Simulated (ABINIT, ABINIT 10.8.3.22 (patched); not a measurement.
# How slowly RPA converges: TlBr (Pm-3m)

Wanted: RPA correlation energy of TlBr (Pm-3m), with cost.

Method: PBE and many-body steps on it, plane waves, in ABINIT 10.8.3.22 (patched build).

## Step 1: The structure

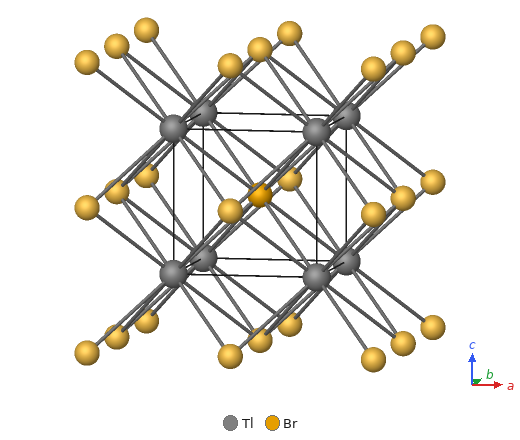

The starting structure, seen slightly off an axis (thallium grey, bromine orange). Some periodic images of atoms are drawn too.

The cell and positions come from the Crystallography Open Database and are kept as given unless a step says otherwise. Spin-orbit coupling is left out unless a step names it.

## Step 2: Empty states on the mesh, 2×2×2 mesh, 216 bands

This step: ABINIT 10.8.3.22 (patched build); DFT, PBE, plane waves, norm-conserving pseudopotentials.

The sums over transitions need many empty states on a uniform mesh; this step solves for them.

Input file run.abi:

```
acell 3*1.0 Angstrom
rprim 
  3.980000000000 0.000000000000 0.000000000000
  0.000000000000 3.980000000000 0.000000000000
  0.000000000000 0.000000000000 3.980000000000
ntypat 2
znucl 81 35
natom 2
typat 1 2
xred 
  0.000000000000 0.000000000000 0.000000000000
  0.500000000000 0.500000000000 0.500000000000
pp_dirpath "pseudos"
pseudos "Tl.upf, Br.upf"
ecut 27
ngkpt 2 2 2
nshiftk 1
shiftk 0 0 0
kptopt 1
chksymbreak 0
iscf -2
irdden 1
istwfk *1
nband 216
nbdbuf 18
tolwfr 1e-09
nstep 60
prtvol 0
indata_prefix "in"
outdata_prefix "out"
tmpdata_prefix "tmp"
```

On the command line:

```
$ abinit run.abi > log
```

Numbers of over 12 decimals in the logs are rounded to 6 here.

The program printed:

```text
.Version 10.8.3.22 of ABINIT. v10.8.2 released Aug 2026.

 Symmetries : space group Pm -3 m (#221); Bravais cP (primitive cubic)
[... echo of the input left out ...]
== DATASET  1 ==================================================================
-   mpi_nproc: 1, omp_nthreads: -1 (-1 if OMP is not activated)

--- !DatasetInfo
iteration_state: {dtset: 1, }
dimensions: {natom: 2, nkpt: 4, mband: 216, nsppol: 1, nspinor: 1, nspden: 1, mpw: 2897, }
cutoff_energies: {ecut:  27.0, pawecutdg:  -1.0, }
electrons: {nelect:   2.00000000E+01, charge:   0.00000000E+00, occopt:   1.00000000E+00, tsmear:   1.00000000E-02, }

 Real(R)+Recip(G) space primitive vectors, cartesian coordinates (Bohr,Bohr^-1):
 R(1)=  7.5211100  0.0000000  0.0000000  G(1)=  0.1329591  0.0000000  0.0000000
 R(2)=  0.0000000  7.5211100  0.0000000  G(2)=  0.0000000  0.1329591  0.0000000
 R(3)=  0.0000000  0.0000000  7.5211100  G(3)=  0.0000000  0.0000000  0.1329591
 Unit cell volume ucvol=  4.2544735E+02 bohr^3
 Angles (23,13,12)=  9.00000000E+01  9.00000000E+01  9.00000000E+01 degrees

 getcut: wavevector=  0.0000  0.0000  0.0000  ngfft=  36  36  36
         ecut(hartree)=     27.000   => boxcut(ratio)=   2.04632

--- Pseudopotential description ------------------------------------------------
- Tl Generated using ONCVPSP code by D. R. Hamann
- 81.00000  13.00000  171031                  znucl, zion, pspdat
12 -101130 2 -1 2032                          pspcod,pspxc,lmax,lloc,mmax
     nproj     2     2     2
  pspatm : epsatm=   37.39256818
         --- l  ekb(1:nproj) -->
             0    6.295440    0.907352
             1    4.391343    0.897014
             2   -2.699491   -0.589612
 pspatm: atomic psp has been read  and splines computed

- Br Generated using ONCVPSP code by D. R. Hamann
- 35.00000   7.00000  171031                  znucl, zion, pspdat
12 -101130 2 -1 1098                          pspcod,pspxc,lmax,lloc,mmax
     nproj     2     2     2
  pspatm : epsatm=   11.64859065
         --- l  ekb(1:nproj) -->
[...]
pspatm: atomic psp has been read  and splines computed

--------------------------------------------------------------------------------

================================================================================
 prteigrs : about to open file out_EIG
 Non-SCF case, kpt    1 (  0.00000  0.00000  0.00000), residuals and eigenvalues=
  1.97E-10  1.52E-10  1.89E-10  1.87E-10  3.09E-10  4.93E-10  1.47E-10  3.19E-11
  2.41E-10  8.81E-10  1.78E-10  8.68E-10  3.62E-11  2.19E-10  6.55E-10  2.34E-10
  1.47E-10  3.05E-10  6.56E-10  8.28E-11  2.01E-10  5.21E-10  1.64E-10  8.33E-10
[...]
-4.2420E-01 -2.9061E-01 -2.9061E-01 -2.8411E-01 -2.8411E-01 -2.8411E-01
 -9.0381E-02  3.2800E-02  3.2800E-02  3.2800E-02  3.3848E-01  3.3848E-01
  3.4607E-01  3.4607E-01  3.4607E-01  4.9017E-01  5.7558E-01  5.7558E-01
[...]
4.4007E+00  4.4007E+00  4.4126E+00  4.4126E+00  4.4193E+00  4.4193E+00
  4.4193E+00  4.4437E+00  4.4439E+00  4.4442E+00  4.4502E+00  4.4712E+00
 prteigrs : prtvol=0 or 1, do not print more k-points.

--- !ResultsGS
iteration_state: {dtset: 1, }
comment   : Summary of ground state results
lattice_vectors:
- [  7.5211100,   0.0000000,   0.0000000, ]
- [  0.0000000,   7.5211100,   0.0000000, ]
- [  0.0000000,   0.0000000,   7.5211100, ]
lattice_lengths: [   7.52111,    7.52111,    7.52111, ]
lattice_angles: [ 90.000,  90.000,  90.000, ] # degrees, (23, 13, 12)
lattice_volume:   4.2544735E+02
convergence: {deltae:  0.000E+00, res2:  0.000E+00, residm:  9.957E-10, diffor:  0.000E+00, }
etotal    :  -7.66013434E+01
entropy   :   0.00000000E+00
fermie    :   8.04876558E-02
cartesian_stress_tensor: null
pressure_GPa: null
xred      :
- [  0.0000E+00,   0.0000E+00,   0.0000E+00, Tl]
- [  5.0000E-01,   5.0000E-01,   5.0000E-01, Br]
cartesian_forces: null
force_length_stats: {min: null, max: null, mean: null, }

 Integrated electronic density in atomic spheres:
 ------------------------------------------------
 Atom  Sphere_radius  Integrated_density
[...]
================================================================================

 ----iterations are completed or convergence reached----

 Mean square residual over all n,k,spin=   39.498E-11; max=  99.571E-11
 reduced coordinates (array xred) for    2 atoms
       0.000000000000      0.000000000000      0.000000000000
       0.500000000000      0.500000000000      0.500000000000

 cartesian coordinates (angstrom) at end:
    1      0.000000     0.000000     0.000000
    2      1.990000     1.990000     1.990000
 length scales=  1.889726125908  1.889726125908  1.889726125908 bohr
              =  1.000000000000  1.000000000000  1.000000000000 angstroms
 prteigrs : about to open file out_EIG
 Eigenvalues (hartree) for nkpt=   4  k points:
 kpt#   1, nband=216, wtk=  0.12500, kpt=  0.0000  0.0000  0.0000 (reduced coord)
[...]
4.39448    4.39448    4.39854    4.40068    4.40068    4.40068    4.41256    4.41257
   4.41925    4.41927    4.41928    4.44369    4.44390    4.44424    4.45016    4.47124
 prteigrs : prtvol=0 or 1, do not print more k-points.

== END DATASET(S) ==============================================================
================================================================================

 -outvars: echo values of variables after computation  --------
            nband         216
             nkpt           4
          spgroup         221
 [... the other variables as echoed above ...]

 Calculation completed.
```

Elapsed: 77 s, on 1 MPI rank of Arm Neoverse V2, shared host; peak memory 0.1 GiB.

Numbers from this step:

* gap: 1.863 eV
* k of the valence top: 0.5, 0, 0
* k of the conduction bottom: 0.5, 0, 0
* least direct gap: 1.863 eV
* k points computed: 4
* lowest point of the top converged band, above the valence top: 113.9763 eV

On this mesh the gap is 1.863 eV.

The density comes from a self-consistent run that is not shown.

## Step 3: RPA energy: 2×2×2 mesh, 40 bands, screening to 43.5 eV

The RPA dielectric matrix is built and inverted for each q.

This step: RPA screening on PBE, plane waves, norm-conserving pseudopotentials.

Changes to run.abi since step 2:

```diff
@@ -20,10 +20,15 @@
 chksymbreak 0
-iscf -2
-irdden 1
 istwfk *1
-nband 216
-nbdbuf 18
-tolwfr 1e-09
-nstep 60
-prtvol 0
+occopt 1
+irdwfk 1
+optdriver 3
+nband 40
+ecuteps 1.6
+inclvkb 2
+awtr 1
+symchi 1
+gwcalctyp 1
+nfreqre 0
+nfreqim 8
+gwrpacorr 1
 indata_prefix "in"
```

On the command line:

```
$ abinit run.abi > log
```

The program printed:

```text
.Version 10.8.3.22 of ABINIT. v10.8.2 released Aug 2026.

 Symmetries : space group Pm -3 m (#221); Bravais cP (primitive cubic)
[... echo of the input left out ...]
== DATASET  1 ==================================================================
-   mpi_nproc: 1, omp_nthreads: -1 (-1 if OMP is not activated)

--- !DatasetInfo
iteration_state: {dtset: 1, }
dimensions: {natom: 2, nkpt: 4, mband: 40, nsppol: 1, nspinor: 1, nspden: 1, mpw: 2897, }
cutoff_energies: {ecut:  27.0, pawecutdg:  -1.0, }
electrons: {nelect:   2.00000000E+01, charge:   0.00000000E+00, occopt:   1.00000000E+00, tsmear:   1.00000000E-02, }

 SCREENING: Calculation of the susceptibility and dielectric matrices

 Based on a program developped by R.W. Godby, V. Olevano, G. Onida, and L. Reining.
 Incorporated in ABINIT by V. Olevano, G.-M. Rignanese, and M. Torrent.
.Using double precision arithmetic ; gwpc =  8

[... cell and pseudopotentials left out ...]
--------------------------------------------------------------------------------

 ==== K-mesh for the wavefunctions ====
 Number of points in the irreducible wedge :     4
[... list of points left out ...]
 Together with 48 symmetry operations and time-reversal symmetry
 yields     8 points in the full Brillouin Zone.

 ==== Q-mesh for the screening function ====
 Number of points in the irreducible wedge :     4
[... list of points left out ...]
 Together with 48 symmetry operations and time-reversal symmetry
 yields     8 points in the full Brillouin Zone.

 setmesh: FFT mesh size selected  =    24x   24x   24
          total number of points  =        13824

 vcoul_init : cutoff-mode = AUXILIARY_FUNCTION
 q-points for optical limit:   1
     1)      0.000010    0.000020    0.000030

- screening: taking advantage of time-reversal symmetry
- Maximum band index for partially occupied states nbvw = 10
- Remaining bands to be divided among processors   nbcw = 30
- Number of bands treated by each node ~30

 Number of electrons calculated from density =   20.0000; Expected =   20.0000
 average of density, n =  0.047009
 r_s =    1.7189
 omega_plasma =   20.9145 [eV]

 calculating chi0 at frequencies [eV] :
  1    0.000000E+00    0.000000E+00
  2    0.000000E+00    1.343289E+03
  3    0.000000E+00    2.404413E+02
[...]
8    0.000000E+00    3.079585E+00
  9    0.000000E+00    5.512287E-01

--------------------------------------------------------------------------------
  q-point number  1        q = ( 0.000000, 0.000000, 0.000000) [r.l.u.]
--------------------------------------------------------------------------------
[... chi0 elements left out ...]
  [... further frequencies ...]

 For q-point:  0.000010 0.000020 0.000030
  dielectric constant =  16.4364
  dielectric constant without local fields =  18.1388

  Average fulfillment of the sum rule on Im[epsilon] for q-point    1 :     54.73  [%]
[... wings left out ...]
  q-point number  2        q = ( 0.500000, 0.000000, 0.000000) [r.l.u.]
--------------------------------------------------------------------------------
[... chi0 elements left out ...]
  [... further frequencies ...]

  Average fulfillment of the sum rule on Im[epsilon] for q-point    2 :     72.42  [%]

 [... 2 further q-points ...]
```

Wall time 3.3 s (1 MPI rank); peak memory 0.11 GiB.

This step gave:

- ε∞ with local fields, on this mesh, along the program's q direction: 16.44
- the same without local fields: 18.14
- plasma frequency: 20.91 eV
- plane waves in the screening matrix: 33
- RPA correlation energy: -9.547 eV

Local fields lower ε∞ by 9 %. On a Γ-centred mesh this coarse the value itself is usually too large, while a short band sum pulls it down.

## Step 4: RPA energy: 2×2×2 mesh, 76 bands, screening to 70.7 eV

Changes to run.abi since step 3:

```diff
@@ -24,4 +24,4 @@
 optdriver 3
-nband 40
-ecuteps 1.6
+nband 76
+ecuteps 2.6
 inclvkb 2
```

On the command line:

```
$ abinit run.abi > log
```

The program printed:

```text
.Version 10.8.3.22 of ABINIT. v10.8.2 released Aug 2026.

 Symmetries : space group Pm -3 m (#221); Bravais cP (primitive cubic)
[... echo of the input left out ...]
== DATASET  1 ==================================================================
-   mpi_nproc: 1, omp_nthreads: -1 (-1 if OMP is not activated)

--- !DatasetInfo
iteration_state: {dtset: 1, }
dimensions: {natom: 2, nkpt: 4, mband: 76, nsppol: 1, nspinor: 1, nspden: 1, mpw: 2897, }
cutoff_energies: {ecut:  27.0, pawecutdg:  -1.0, }
electrons: {nelect:   2.00000000E+01, charge:   0.00000000E+00, occopt:   1.00000000E+00, tsmear:   1.00000000E-02, }

 SCREENING: Calculation of the susceptibility and dielectric matrices

 Based on a program developped by R.W. Godby, V. Olevano, G. Onida, and L. Reining.
 Incorporated in ABINIT by V. Olevano, G.-M. Rignanese, and M. Torrent.
.Using double precision arithmetic ; gwpc =  8

[... cell and pseudopotentials left out ...]
--------------------------------------------------------------------------------

 ==== K-mesh for the wavefunctions ====
 Number of points in the irreducible wedge :     4
[...]
- Number of bands treated by each node ~66

 Number of electrons calculated from density =   20.0000; Expected =   20.0000
 average of density, n =  0.047009
 r_s =    1.7189
 omega_plasma =   20.9145 [eV]

 calculating chi0 at frequencies [eV] :
  1    0.000000E+00    0.000000E+00
  2    0.000000E+00    1.343289E+03
  3    0.000000E+00    2.404413E+02
[...]
8    0.000000E+00    3.079585E+00
  9    0.000000E+00    5.512287E-01

--------------------------------------------------------------------------------
  q-point number  1        q = ( 0.000000, 0.000000, 0.000000) [r.l.u.]
--------------------------------------------------------------------------------
[... chi0 elements left out ...]
  [... further frequencies ...]

 For q-point:  0.000010 0.000020 0.000030
  dielectric constant =  16.0680
  dielectric constant without local fields =  18.1910

  Average fulfillment of the sum rule on Im[epsilon] for q-point    1 :     81.33  [%]
[... wings left out ...]
  q-point number  2        q = ( 0.500000, 0.000000, 0.000000) [r.l.u.]
--------------------------------------------------------------------------------
[... chi0 elements left out ...]
  [... further frequencies ...]

  Average fulfillment of the sum rule on Im[epsilon] for q-point    2 :     98.91  [%]

 [... 2 further q-points ...]
```

Run time: 5.8 s. Hardware: 1 MPI rank; peak memory 0.14 GiB.

This step gave:

* ε∞ with local fields, on this mesh, along the program's q direction: 16.07
* the same without local fields: 18.19
* plasma frequency: 20.91 eV
* plane waves in the screening matrix: 81
* RPA correlation energy: -16.47 eV

## Step 5: RPA energy: 2×2×2 mesh, 132 bands, screening to 108.8 eV

Changes to run.abi since step 4:

```diff
@@ -24,4 +24,4 @@
 optdriver 3
-nband 76
-ecuteps 2.6
+nband 132
+ecuteps 4
 inclvkb 2
```

On the command line:

```
$ abinit run.abi > log
```

The program printed:

```text
.Version 10.8.3.22 of ABINIT. v10.8.2 released Aug 2026.

 Symmetries : space group Pm -3 m (#221); Bravais cP (primitive cubic)
[... echo of the input left out ...]
== DATASET  1 ==================================================================
-   mpi_nproc: 1, omp_nthreads: -1 (-1 if OMP is not activated)

--- !DatasetInfo
iteration_state: {dtset: 1, }
dimensions: {natom: 2, nkpt: 4, mband: 132, nsppol: 1, nspinor: 1, nspden: 1, mpw: 2897, }
cutoff_energies: {ecut:  27.0, pawecutdg:  -1.0, }
[...]
[... chi0 elements left out ...]
  [... further frequencies ...]

 For q-point:  0.000010 0.000020 0.000030
  dielectric constant =  16.0398
  dielectric constant without local fields =  18.2081

  Average fulfillment of the sum rule on Im[epsilon] for q-point    1 :    104.46  [%]
[... wings left out ...]
  q-point number  2        q = ( 0.500000, 0.000000, 0.000000) [r.l.u.]
--------------------------------------------------------------------------------
[... chi0 elements left out ...]
  [... further frequencies ...]

  Average fulfillment of the sum rule on Im[epsilon] for q-point    2 :    121.30  [%]

 [... 2 further q-points ...]
```

The job ended after 14 s (1 MPI rank; peak memory 0.22 GiB).

This step gave:

| Property | Result |
| --- | --- |
| ε∞ with local fields, on this mesh, along the program's q direction | 16.04 |
| the same without local fields | 18.21 |
| plasma frequency | 20.91 eV |
| plane waves in the screening matrix | 171 |
| RPA correlation energy | -22.51 eV |

## Step 6: RPA energy: 2×2×2 mesh, 198 bands, screening to 144.2 eV

Changes to run.abi since step 5:

```diff
@@ -24,4 +24,4 @@
 optdriver 3
-nband 132
-ecuteps 4
+nband 198
+ecuteps 5.3
 inclvkb 2
```

On the command line:

```
$ abinit run.abi > log
```

The program printed:

```text
.Version 10.8.3.22 of ABINIT. v10.8.2 released Aug 2026.

 Symmetries : space group Pm -3 m (#221); Bravais cP (primitive cubic)
[... echo of the input left out ...]
== DATASET  1 ==================================================================
-   mpi_nproc: 1, omp_nthreads: -1 (-1 if OMP is not activated)

--- !DatasetInfo
iteration_state: {dtset: 1, }
dimensions: {natom: 2, nkpt: 4, mband: 198, nsppol: 1, nspinor: 1, nspden: 1, mpw: 2897, }
cutoff_energies: {ecut:  27.0, pawecutdg:  -1.0, }
[...]
[... chi0 elements left out ...]
  [... further frequencies ...]

 For q-point:  0.000010 0.000020 0.000030
  dielectric constant =  16.0382
  dielectric constant without local fields =  18.2128

  Average fulfillment of the sum rule on Im[epsilon] for q-point    1 :    119.97  [%]
[... wings left out ...]
  q-point number  2        q = ( 0.500000, 0.000000, 0.000000) [r.l.u.]
--------------------------------------------------------------------------------
[... chi0 elements left out ...]
  [... further frequencies ...]

  Average fulfillment of the sum rule on Im[epsilon] for q-point    2 :    135.44  [%]

 [... 2 further q-points ...]
```

It took 29 s on 1 MPI rank; peak memory 0.3 GiB.

This step gave:

```yaml
eps_infinity_with_local_fields_on_this_mesh_along_the_program_s_q_direction: 16.04
the_same_without_local_fields: 18.21
plasma_frequency: 20.91 eV
plane_waves_in_the_screening_matrix: 251
rpa_correlation_energy: -26.21 eV
```

## Step 7: RPA energy: 2×2×2 mesh, 76 bands, screening to 136.1 eV, 14 frequencies

Changes to run.abi since step 6:

```diff
@@ -24,4 +24,4 @@
 optdriver 3
-nband 198
-ecuteps 5.3
+nband 76
+ecuteps 5
 inclvkb 2
@@ -31,3 +31,3 @@
 nfreqre 0
-nfreqim 8
+nfreqim 14
 gwrpacorr 1
```

On the command line:

```
$ abinit run.abi > log
```

The program printed:

```text
.Version 10.8.3.22 of ABINIT. v10.8.2 released Aug 2026.

 Symmetries : space group Pm -3 m (#221); Bravais cP (primitive cubic)
[... echo of the input left out ...]
== DATASET  1 ==================================================================
-   mpi_nproc: 1, omp_nthreads: -1 (-1 if OMP is not activated)

--- !DatasetInfo
iteration_state: {dtset: 1, }
dimensions: {natom: 2, nkpt: 4, mband: 76, nsppol: 1, nspinor: 1, nspden: 1, mpw: 2897, }
cutoff_energies: {ecut:  27.0, pawecutdg:  -1.0, }
[...]
[... chi0 elements left out ...]
  [... further frequencies ...]

 For q-point:  0.000010 0.000020 0.000030
  dielectric constant =  15.9903
  dielectric constant without local fields =  18.1910

  Average fulfillment of the sum rule on Im[epsilon] for q-point    1 :     78.50  [%]
[... wings left out ...]
  q-point number  2        q = ( 0.500000, 0.000000, 0.000000) [r.l.u.]
--------------------------------------------------------------------------------
[... chi0 elements left out ...]
  [... further frequencies ...]

  Average fulfillment of the sum rule on Im[epsilon] for q-point    2 :     96.64  [%]

 [... 2 further q-points ...]
```

Elapsed: 17 s, on 1 MPI rank; peak memory 0.17 GiB.

This step gave:

```yaml
eps_infinity_with_local_fields_on_this_mesh_along_the_program_s_q_direction: 15.99
the_same_without_local_fields: 18.19
plasma_frequency: 20.91 eV
plane_waves_in_the_screening_matrix: 251
rpa_correlation_energy: -18.01 eV
```

## Step 8: The rungs together

Times are wall times on 1 MPI rank of Arm Neoverse V2, shared host, good to a factor of about two.

```
bands  cutoff (eV)  plane waves  frequencies  E_c (eV/atom)   time
   40         43.5           33            8         -4.774  3.3 s
   76         70.7           81            8         -8.234  5.8 s
  132        108.8          171            8        -11.253   14 s
  198        144.2          251            8        -13.107   29 s
   76        136.1          251           14         -9.004   17 s
```

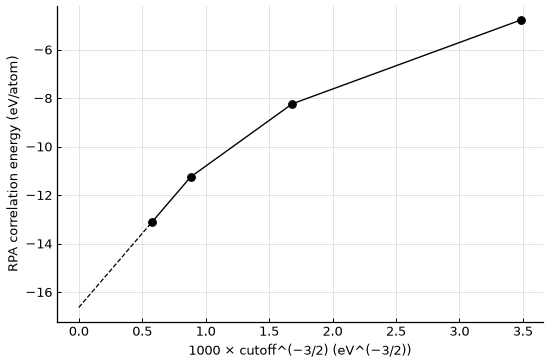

Correlation energy against the cutoff to the power −3/2; dashed, the line to the limit.

## Step 9: What came out

| Property | Result |
| --- | --- |
| 2×2×2 mesh, 40 bands, screening to 43.5 eV | -4.774 eV/atom |
| 2×2×2 mesh, 76 bands, screening to 70.7 eV | -8.234 eV/atom |
| 2×2×2 mesh, 132 bands, screening to 108.8 eV | -11.253 eV/atom |
| 2×2×2 mesh, 198 bands, screening to 144.2 eV | -13.107 eV/atom |
| limit by the two highest rungs | -16.63 eV/atom |

**Reading.** Rows off the diagonal of bands and cutoff are checks and stay out of the ladder. The energy is still falling: −1.854 eV/atom over the last rung. A line in cutoff^(−3/2) puts the limit near -16.63 eV/atom, 27 % beyond the top rung; the pair below gives -14.57, so the estimate is rough. The value holds the valence electrons of these pseudopotentials alone, on one mesh; differences between structures converge far faster than the total.

[Paths, hosts, dates, memory and timing lines, banners, echoed tables and standing remarks are left out of the program output.]

[Logs are printed without paths, hosts, clocks, repeated set-up lines and the standing remarks that a program may print on its own settings, such as how far it seeks lower states.]

[Runs of the session that timed out or met a known fault of the program may be left out.]

[Hosts, paths, dates, database ids (printed as entryN), source tags and the programs' standing remarks are cut or masked in the printed files.]

[G0W0 gaps are taken among the corrected bands and points alone; a level outside them can change the order at an edge.]

[Where the unnamed code stands beside ABINIT at settings called matched, ABINIT's density can come from a denser mesh and the files from another edition; pairs whose starting gaps differed by over 0.03 eV were left out, so agreement reads better than it is.]
